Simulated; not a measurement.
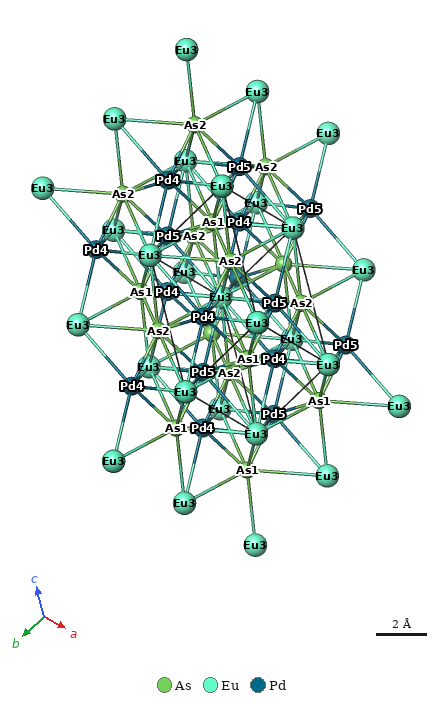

Figure 1. The input geometry (ball-and-stick view of the reduced cell, repeated 2 × 2 × 2, seen at an oblique angle; atoms are numbered from 1 in the order of the input). An atom can appear more than once, as a periodic image.

**Run report: EuPd2As2, geometry relaxation (part 1 of 2)**

System: EuPd2As2 (5 atoms in the cell).
Method: DFT PBEsol, scalar-relativistic, plane waves, PAW, spin-polarised.

The structure derives from a Materials Project entry. Figures and captions count atoms from 1; the log counts them from 0 in places.

**The input**
```yaml
crystal:
  lattice:
    - [5.5541929554, -2.1342776382, 0.0052988712]
    - [5.5541929554, 2.1342776382, 0.0052988712]
    - [-1.6439586365, 0.0, 3.9394295108]
  atoms:
    - { symbol: As, position: [0.6199111995, 0.6199111995, 0.6231548792] }
    - { symbol: As, position: [0.3781203679, 0.3781203679, 0.3812393174] }
    - { symbol: Eu, position: [-0.0009845758, -0.0009845758, 0.0022011103], spin: 7.36 }
    - { symbol: Pd, position: [0.2490221049, 0.2490221049, 0.7521469624] }
    - { symbol: Pd, position: [0.7490069035, 0.7490069035, 0.2522467308] }
basis:
  ecutwfc: 420
kpoints:
  mp_grid: { grid: [8, 8, 8] }
hamiltonian:
  xc: pbesol
scf:
  occupations: { method: gaussian, width: 0.05 }
  lower_state_search: "off"
output:
  forces: true
  stress: true
  eigenvalues: true
  populations: true
  hubbard: { sites: [{ species: Eu, l: f }] }
  write_density: true
  write_potential: true
  elf: true
  volumetric_format: npy
magnetization:
  spin_polarized: true
relax:
  adjacent_minimum: "off"
  f_tol: 0.005
  max_steps: 80
  cell: { stress_tol: 0.05 }
```

Run on 8 threads of Intel Xeon (Sapphire Rapids), 32 GiB of memory available, shared host.

Launched with:
```bash
dft run input.yaml --threads 8 --pin off --max-ram 14336MiB --backend cpu --events-out ev --progress --plain --runs-dir out
```

**The program's output**
```
Warning: the atoms were moved onto the symmetric positions of the space group found under crystal.symmetry.tolerance 1.0e-5 (fractional; no operation is sought that the atoms, as they stand in a round, miss by more than twice it, and no atom is moved by as much as it), and the run uses the moved positions. Before a round's move an operation carried an atom to 2.67e-5 Å from where it should land, the largest such distance. Atom 2 (counting from 0) moved farthest, by 1.34e-5 Å; the longest move in fractions of the cell, of whichever atom, is 0.33 of the tolerance, in 1 round. To run the atoms as typed, lower crystal.symmetry.tolerance until the operations that they miss are no longer found, or set crystal.symmetry.detect: false (a key that needs symmetry detection or time reversal refuses this as the deck is read). The positions used, in the order of the run's atom list: position: [0.6199106158, 0.6199106158, 0.62315558092]; position: [0.3781197842, 0.3781197842, 0.38124001912]; position: [-0.0009848000000000124, -0.0009848000000000124, 0.002197800019999996]; position: [0.2490228007, 0.2490228007, 0.75214791582]; position: [0.7490075992999999, 0.7490075992999999, 0.25224768422];
Eu: projections on atomic orbitals take those of the free atom [Kr 4d10] 4f7 5s2 5p6 5d0 6s2, of charge +0.00 (hamiltonian.pseudopotentials.projection_atoms); the dataset's partial waves leave at most 1.0e-3 of an orbital's norm unspanned inside its sphere
Engine: dft, x86_64-unknown-linux-gnu
Pseudopotentials: kind: paw
Pseudopotential: As, paw, valence charge 15, recommended cutoff 420 eV (normal), As.paw
Pseudopotential: Eu, paw, valence charge 17, recommended cutoff 420 eV (normal), Eu.paw
Pseudopotential: Pd, paw, valence charge 18, recommended cutoff 420 eV (normal), Pd.paw
Functional definition: PBEsol
  exchange = pbesol_x
  correlation = pbesol_c
Crystal: 5 atoms, lattice volume = 93.435 Å³
Basis set: ecut = 420 eV, 1793 PW (Γ), exchange–correlation on 80×80×60 points (8 copies of the dense FFT grid, shifted against one another)
Bands: 55, of which v1, the nominal top of the filled ones, is band 42 counted from 1 (41 counted from 0)
Symmetry: 4 space group operations
Space group: C2/m (ITA 12), of the structure as read, at distance tolerance 4.5e-5 Å
Magnetic group: BNS 12.58 (UNI 65), of the structure as read, at distance tolerance 4.5e-5 Å
k-points: 150 of 512
Non-local potential: As, projectors of the file, l = 0: 2, l = 1: 2, l = 2: 3, l = 3: 1
Non-local potential: Eu, projectors of the file, l = 0: 3, l = 1: 2, l = 2: 2, l = 3: 3
Non-local potential: Pd, projectors of the file, l = 0: 2, l = 1: 2, l = 2: 2, l = 3: 1
PAW form: soft (Blöchl's): semilocal exchange-correlation on the pseudo side does not see the compensation charge
PAW frozen core: As, regenerated for the run's functional, and the local potential with it (the file was generated under x = pbe(κ = 0.804, μ = 0.2195149727645171), c = pbe(β = 0.06672455060314922))
PAW frozen core: Eu, regenerated for the run's functional, and the local potential with it (the file was generated under x = pbe(κ = 0.804, μ = 0.2195149727645171), c = pbe(β = 0.06672455060314922))
PAW frozen core: Pd, regenerated for the run's functional, and the local potential with it (the file was generated under x = pbe(κ = 0.804, μ = 0.2195149727645171), c = pbe(β = 0.06672455060314922))
PAW one-centre angular grid: As, 590 points (default); XC on 64 Gauss nodes
PAW one-centre angular grid: Eu, 590 points (default); XC on 64 Gauss nodes
PAW one-centre angular grid: Pd, 590 points (default); XC on 64 Gauss nodes
Initial density: superposition of atomic densities (chi_scale 0.1, normalization cell)
Starting moments: Σ|m| = 7.36 μB on 1 of 5 sites
Initial wavefunctions: pseudopotential atomic-orbital guess
Functional: x = pbesol(κ = 0.804, μ = 0.12345679012345678), c = pbesol(β = 0.046)
SCF iter   1: F=—  HF=-32116.136550 eV  |F-HF|=—  |Δ(HF+E_count)|=         —  Δρ=2.45e-1 (↑2.45e-1 ↓2.33e-1)  dr2=2.96e2  dr2_m=3.73e0  M=4.224 μB ∫|m|=4.374 μB  β_m=0.30  ethr=3.10e-3  ⟨swp⟩=6.1  Hψ=56500  notcnv=0  defer=7
preconditioner: auto → Kerker (q_TF=auto, 2.675 Å⁻¹)  [metal: Δε(μ)=0.000 eV  Ē_g=8.808 eV  σ=0.050 eV  W_gap=0.00  n_scr=32 (ndim 8)  ℏωp=25.8 eV  f_vac=0.000  D(μ)=41.36/eV (n_scr^D=1106)]
spin=Collinear: Kerker preconditioning applied to the charge; magnetization (m = ρ↑ − ρ↓) channel mixes plain (no charge-response kernel on spin).
SCF iter   2: F=—  HF=-32152.927821 eV  |F-HF|=—  |Δ(HF+E_count)|=    3.68e1  Δρ=5.10e-1 (↑5.10e-1 ↓2.05e-1)  dr2=4.83e2  dr2_m=2.29e1  M=1.170 μB ∫|m|=1.190 μB  β_m=0.30  ethr=3.10e-3  ⟨swp⟩=6.7  Hψ=42620  notcnv=0  defer=1659
SCF iter   3: F=—  HF=-32105.716905 eV  |F-HF|=—  |Δ(HF+E_count)|=    4.72e1  Δρ=2.00e-1 (↑1.60e-1 ↓2.00e-1)  dr2=1.84e0  dr2_m=2.75e1  M=6.421 μB ∫|m|=6.586 μB  β_m=1.00  ethr=3.10e-3  ⟨swp⟩=4.3  Hψ=36399  notcnv=0  defer=1788
SCF iter   4: F=—  HF=-32098.546949 eV  |F-HF|=—  |Δ(HF+E_count)|=    7.17e0  Δρ=6.53e-2 (↑6.53e-2 ↓3.42e-2)  dr2=1.84e0  dr2_m=1.98e0  M=7.020 μB ∫|m|=7.222 μB  β_m=1.00  ethr=2.22e-3  ⟨swp⟩=3.7  Hψ=37596  notcnv=0  defer=1339
SCF iter   5: F=—  HF=-32100.757966 eV  |F-HF|=—  |Δ(HF+E_count)|=    2.21e0  Δρ=8.49e-3 (↑8.49e-3 ↓5.04e-3)  dr2=1.24e-1  dr2_m=1.15e-2  M=6.840 μB ∫|m|=7.022 μB  β_m=0.30  ethr=2.22e-3  ⟨swp⟩=3.0  Hψ=23095  notcnv=0  defer=1292
Mixer restart at iter 5: flushing history
spin-set hold released at iteration 5 (site moments contracting): the magnetisation degrees of freedom join the quasi-Newton model from the next iteration; the mixer history was flushed
SCF iter   6: F=—  HF=-32104.380812 eV  |F-HF|=—  |Δ(HF+E_count)|=    3.62e0  Δρ=9.09e-3 (↑9.09e-3 ↓6.18e-3)  dr2=2.12e-1  dr2_m=9.62e-3  M=6.869 μB ∫|m|=7.040 μB  β_m=0.65  ethr=1.50e-4  ⟨swp⟩=3.1  Hψ=34556  notcnv=0  defer=1217
SCF iter   7: F=—  HF=-32108.993878 eV  |F-HF|=—  |Δ(HF+E_count)|=    4.61e0  Δρ=1.64e-1 (↑1.64e-1 ↓1.49e-2)  dr2=2.69e1  dr2_m=5.99e0  M=5.336 μB ∫|m|=5.511 μB  β_m=0.37  ethr=1.50e-4  ⟨swp⟩=5.2  Hψ=51439  notcnv=0  defer=1371  recentre
SCF iter   8: F=—  HF=-32107.561669 eV  |F-HF|=—  |Δ(HF+E_count)|=    1.43e0  Δρ=5.07e-3 (↑4.60e-3 ↓5.07e-3)  dr2=8.66e-2  dr2_m=3.27e-3  M=6.845 μB ∫|m|=6.989 μB  β_m=0.49  ethr=1.50e-4  ⟨swp⟩=4.8  Hψ=46130  notcnv=0  defer=1049
SCF iter   9: F=—  HF=-32108.010721 eV  |F-HF|=—  |Δ(HF+E_count)|=   4.49e-1  Δρ=3.21e-3 (↑3.21e-3 ↓1.08e-3)  dr2=4.36e-3  dr2_m=3.52e-3  M=6.776 μB ∫|m|=6.911 μB  β_m=0.75  ethr=1.04e-4  ⟨swp⟩=3.3  Hψ=32568  notcnv=0  defer=1096
SCF iter  10: F=—  HF=-32108.027377 eV  |F-HF|=—  |Δ(HF+E_count)|=   1.67e-2  Δρ=4.41e-3 (↑4.41e-3 ↓4.38e-4)  dr2=1.79e-2  dr2_m=4.17e-3  M=6.757 μB ∫|m|=6.890 μB  β_m=0.75  ethr=5.25e-6  ⟨swp⟩=2.5  Hψ=28363  notcnv=0  defer=1101
SCF iter  11: F=—  HF=-32108.027042 eV  |F-HF|=—  |Δ(HF+E_count)|=   3.35e-4  Δρ=2.57e-3 (↑2.57e-3 ↓2.50e-4)  dr2=7.03e-3  dr2_m=1.34e-3  M=6.768 μB ∫|m|=6.901 μB  β_m=0.61  ethr=5.25e-6  ⟨swp⟩=1.6  Hψ=20211  notcnv=0  defer=1106
SCF iter  12: F=—  HF=-32108.026656 eV  |F-HF|=—  |Δ(HF+E_count)|=   3.86e-4  Δρ=9.12e-4 (↑9.12e-4 ↓1.18e-4)  dr2=9.90e-4  dr2_m=1.64e-4  M=6.780 μB ∫|m|=6.914 μB  β_m=0.59  ethr=5.25e-6  ⟨swp⟩=1.6  Hψ=16826  notcnv=0  defer=1105
SCF iter  13: F=—  HF=-32108.026590 eV  |F-HF|=—  |Δ(HF+E_count)|=   6.58e-5  Δρ=3.34e-5 (↑3.34e-5 ↓3.08e-5)  dr2=4.95e-6  dr2_m=1.92e-7  M=6.787 μB ∫|m|=6.921 μB  β_m=0.69  ethr=1.19e-6  ⟨swp⟩=1.3  Hψ=15787  notcnv=0  defer=1105
SCF iter  14: F=—  HF=-32108.026589 eV  |F-HF|=—  |Δ(HF+E_count)|=   9.03e-7  Δρ=1.20e-4 (↑1.20e-4 ↓1.97e-5)  dr2=1.74e-5  dr2_m=2.88e-6  M=6.788 μB ∫|m|=6.922 μB  β_m=0.69  ethr=5.96e-9  ⟨swp⟩=2.3  Hψ=28332  notcnv=0  defer=1099
SCF iter  15: F=—  HF=-32108.026588 eV  |F-HF|=—  |Δ(HF+E_count)|=   9.56e-7  Δρ=4.92e-5 (↑4.92e-5 ↓6.37e-6)  dr2=2.76e-6  dr2_m=4.96e-7  M=6.787 μB ∫|m|=6.921 μB  β_m=0.72  ethr=5.96e-9  ⟨swp⟩=1.0  Hψ=15414  notcnv=0  defer=1099
iter 16 did not close the SCF: its close was put off until two iterations running show no level that it waits for move by more than its bar (scf_convergence_deferred on its scf_iter line)
SCF iter  16: F=-32108.026588 eV  HF=-32108.026588 eV  |F-HF|=3.23e-8  |Δ(HF+E_count)|=   2.07e-7  Δρ=5.03e-6 (↑5.03e-6 ↓1.90e-6)  dr2=4.87e-8  dr2_m=5.68e-9  M=6.787 μB ∫|m|=6.921 μB  β_m=0.86  ethr=1.20e-10  ⟨swp⟩=15.5  Hψ=132566  notcnv=0
iter 17 did not close the SCF: its close was put off until two iterations running show no level that it waits for move by more than its bar (scf_convergence_deferred on its scf_iter line)
SCF iter  17: F=-32108.026588 eV  HF=-32108.026588 eV  |F-HF|=3.61e-9  |Δ(HF+E_count)|=   3.16e-9  Δρ=1.69e-6 (↑1.69e-6 ↓7.48e-7)  dr2=4.11e-9  dr2_m=5.34e-10  M=6.787 μB ∫|m|=6.921 μB  β_m=0.86  ethr=5.87e-11  ⟨swp⟩=6.6  Hψ=96443  notcnv=0
SCF iter  18: F=-32108.026588 eV  HF=-32108.026588 eV  |F-HF|=1.42e-9  |Δ(HF+E_count)|=  3.89e-10  Δρ=7.70e-7 (↑7.70e-7 ↓3.45e-7)  dr2=1.47e-9  dr2_m=9.51e-11  M=6.787 μB ∫|m|=6.921 μB  ethr=4.96e-12  ⟨swp⟩=5.4  Hψ=92332  notcnv=0
SCF 1 converged in 18 iterations: F = -32108.026588 eV  dr2 = 1.47e-9
  greatest PAW one-centre occupation: 1.000 electrons in one spin orbital (limit 2), on the Eu atom at site 2 (counted from 0), in its partial waves of l = 0
relax step   1: F+E_penalty+E_count = -32108.02658776 eV  Δ(F+E_penalty+E_count) = +0.000e0 eV  max|allowed force component| = 1.517e-3 eV/Å  Δτ_max = 0.0000 Å  P = +0.009 GPa  Ω = 93.435 Å³  (18 SCF iters, dr2 threshold 1.00e-7 eV, accepted)
Initial density: handed on by an earlier stage of this run
Starting moments: Σ|m| = 7.36 μB on 1 of 5 sites; this step starts from the density that it was given
Initial wavefunctions: pseudopotential atomic-orbital guess (no wavefunctions were taken with the density)
iter 1 solved again at ethr=8.01e-8 eV; its pass at ethr=3.10e-3 eV (dr2=6.65e-5 eV) is discarded
SCF iter   1: F=—  HF=-32108.026588 eV  |F-HF|=—  |Δ(HF+E_count)|=         —  Δρ=3.72e-6 (↑3.72e-6 ↓3.65e-7)  dr2=1.88e-8  dr2_m=2.93e-9  M=6.787 μB ∫|m|=6.921 μB  β_m=0.30  ethr=8.01e-8  ⟨swp⟩=3.7  Hψ=107892  notcnv=0
eigensolver tolerance schedule: the retry pair's looser diagonalisation over-reported the residual by 3530.21 of it (diagonalisation noise at 0.10 of the residual, at the tolerance the schedule requests for it); recorded, not acted on — ethr = c·dr2/N_el stays at c = 1.0e-1
preconditioner: auto → Kerker (q_TF=auto, 2.675 Å⁻¹)  [metal: Δε(μ)=0.017 eV  Ē_g=9.870 eV  σ=0.050 eV  W_gap=0.19  n_scr=32 (ndim 8)  ℏωp=25.8 eV  f_vac=0.000  D(μ)=2.37/eV (n_scr^D=14)]
spin=Collinear: Kerker preconditioning applied to the charge; magnetization (m = ρ↑ − ρ↓) channel mixes plain (no charge-response kernel on spin).
SCF iter   2: F=—  HF=-32108.026588 eV  |F-HF|=—  |Δ(HF+E_count)|=   3.24e-7  Δρ=8.53e-6 (↑8.53e-6 ↓6.94e-7)  dr2=7.09e-8  dr2_m=1.58e-8  M=6.787 μB ∫|m|=6.921 μB  β_m=0.30  ethr=2.27e-11  ⟨swp⟩=3.0  Hψ=38907  notcnv=0
SCF iter   3: F=—  HF=-32108.026588 eV  |F-HF|=—  |Δ(HF+E_count)|=   4.58e-9  Δρ=2.13e-6 (↑2.13e-6 ↓2.14e-7)  dr2=4.17e-9  dr2_m=9.95e-10  M=6.787 μB ∫|m|=6.921 μB  β_m=0.45  ethr=2.27e-11  ⟨swp⟩=1.5  Hψ=17556  notcnv=0
SCF iter   4: F=—  HF=-32108.026588 eV  |F-HF|=—  |Δ(HF+E_count)|=  2.55e-10  Δρ=1.89e-7 (↑1.89e-7 ↓1.26e-7)  dr2=1.18e-10  dr2_m=5.60e-12  M=6.787 μB ∫|m|=6.921 μB  β_m=0.58  ethr=5.02e-12  ⟨swp⟩=1.5  Hψ=17513  notcnv=0
SCF iter   5: F=—  HF=-32108.026588 eV  |F-HF|=—  |Δ(HF+E_count)|=    0.00e0  Δρ=1.48e-7 (↑1.48e-7 ↓7.30e-8)  dr2=6.16e-11  dr2_m=4.13e-12  M=6.787 μB ∫|m|=6.921 μB  β_m=0.62  ethr=1.00e-12  ⟨swp⟩=6.7  Hψ=78922  notcnv=0
SCF iter   6: F=—  HF=-32108.026588 eV  |F-HF|=—  |Δ(HF+E_count)|=    0.00e0  Δρ=4.75e-7 (↑4.75e-7 ↓3.47e-8)  dr2=2.41e-10  dr2_m=4.96e-11  M=6.787 μB ∫|m|=6.921 μB  β_m=0.81  ethr=1.00e-12  ⟨swp⟩=5.3  Hψ=65391  notcnv=0  recentre
SCF iter   7: F=—  HF=-32108.026588 eV  |F-HF|=—  |Δ(HF+E_count)|=  3.64e-12  Δρ=2.25e-7 (↑2.25e-7 ↓1.57e-8)  dr2=6.34e-11  dr2_m=1.05e-11  M=6.787 μB ∫|m|=6.921 μB  β_m=0.66  ethr=1.00e-12  ⟨swp⟩=1.0  Hψ=16500  notcnv=0
SCF iter   8: F=-32108.026588 eV  HF=-32108.026588 eV  |F-HF|=2.55e-11  |Δ(HF+E_count)|=  7.28e-12  Δρ=1.37e-7 (↑1.37e-7 ↓1.34e-8)  dr2=2.42e-11  dr2_m=3.94e-12  M=6.787 μB ∫|m|=6.921 μB  ethr=1.00e-12  ⟨swp⟩=4.4  Hψ=53041  notcnv=0
SCF 2 converged in 8 iterations: F = -32108.026588 eV  dr2 = 2.42e-11
relax step   2: F+E_penalty+E_count = -32108.02658776 eV  Δ(F+E_penalty+E_count) = -1.299e-9 eV  max|allowed force component| = 1.513e-3 eV/Å  Δτ_max = 0.0000 Å  P = +0.009 GPa  Ω = 93.435 Å³  stress off target by 3.12e-2 GPa  SCF on the basis re-selected at this cell (its energy is not comparable with the rows above)  (8 SCF iters)
```

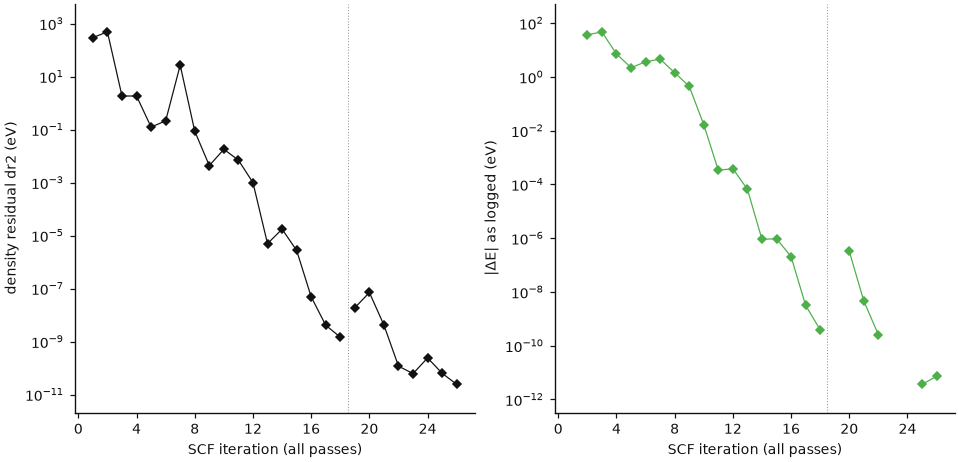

Figure 2. Convergence of the self-consistent field: density residual dr2 and size of the energy change against the SCF iteration. The dotted lines part the SCF passes of the relaxation: geometry steps, rejected trials and re-solves on a re-selected basis. The passes take 18 and 8 iterations.

The PBEsol cell relaxation behind this (5 atoms in its input) took 31 s on 8 threads of Intel Xeon Platinum 8488C (Sapphire Rapids). The machine was shared with other jobs. The program was a development build.
